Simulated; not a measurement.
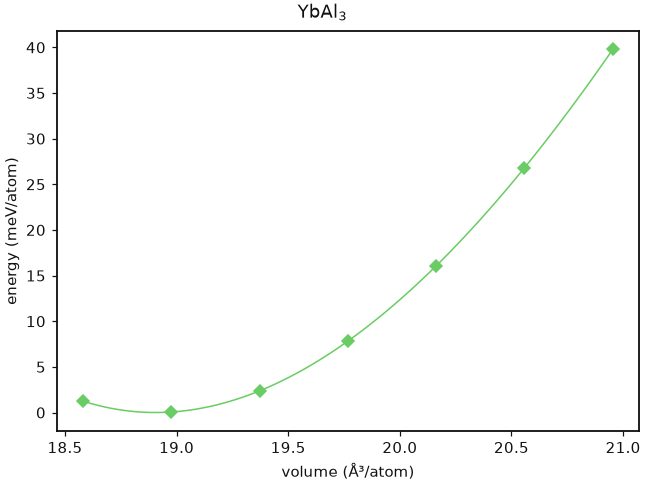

The figure shows the energy against volume for YbAl₃, space group Pm-3m (No. 221).

The given structure:
```cif
data_structure
_symmetry_space_group_name_H-M 'P 1'
_symmetry_Int_Tables_number 1
_cell_length_a 4.2921
_cell_length_b 4.2921
_cell_length_c 4.2921
_cell_angle_alpha 90.000
_cell_angle_beta 90.000
_cell_angle_gamma 90.000
_cell_volume 79.07
loop_
_atom_site_label
_atom_site_type_symbol
_atom_site_fract_x
_atom_site_fract_y
_atom_site_fract_z
_atom_site_occupancy
Yb1 Yb 0.00000 0.00000 0.00000 1
Al1 Al 0.50000 0.00000 0.50000 1
Al2 Al 0.50000 0.50000 0.00000 1
Al3 Al 0.00000 0.50000 0.50000 1
```

How it was computed, with an electronic-structure code: all-electron LAPW DFT, collinear spins; energies at scaled volumes of the given cell, shape and fractions fixed, counted from the fit's minimum, third-order Birch-Murnaghan fit. Level: PBE, collinear spin.

k mesh 6×6×6; occupations Fermi–Dirac; smearing width 0.05 eV; potentials all electron LAPW, scalar relativistic; program settings basis error eV/atom 0.001.

From this curve and the settings, what does the calculation give for the pressure at the same points?

The pressure falls from 1.25 GPa at volume 18.58 Å³/atom to −5.67 GPa at 20.95 Å³/atom, and changes sign near 18.91 Å³/atom.

```csv
volume (Å³/atom),pressure (GPa)
18.58,1.25
18.98,-0.25
19.37,-1.59
19.77,-2.79
20.16,-3.86
20.56,-4.82
20.95,-5.67
```

Keep in mind: the program warns: seeded moment not kept.

Cost: the PBE equation of state behind this (4 atoms in its input) took 3.2 min of wall time on 4 threads of Arm Neoverse V1. The host was shared, so the time is rough. The program was a development build.
